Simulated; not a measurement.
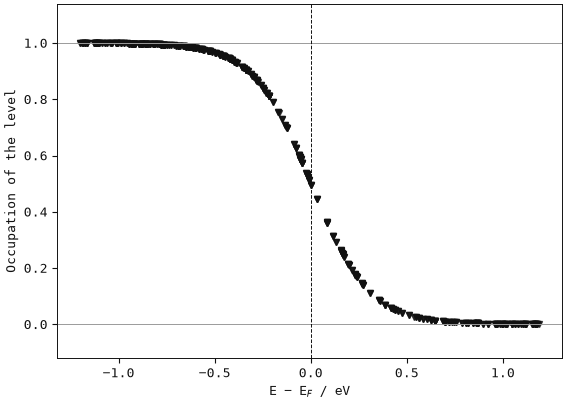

Occupations of the one-electron levels of the k mesh against their energy, from a run on FeCo₃, space group Pm-3m, 4 atoms in the cell, with the program.

### Name the smearing function and its width.

Fermi-Dirac smearing with a width of 0.15 eV. The occupations stay between 0 and 1 and have long exponential tails; the slope at the Fermi level is 1/(4 × width).

The run behind this (4 atoms in its input) took 25 s (wall time) on one thread of Arm Neoverse V2. The host was shared, so the time is rough. The program was a development build.
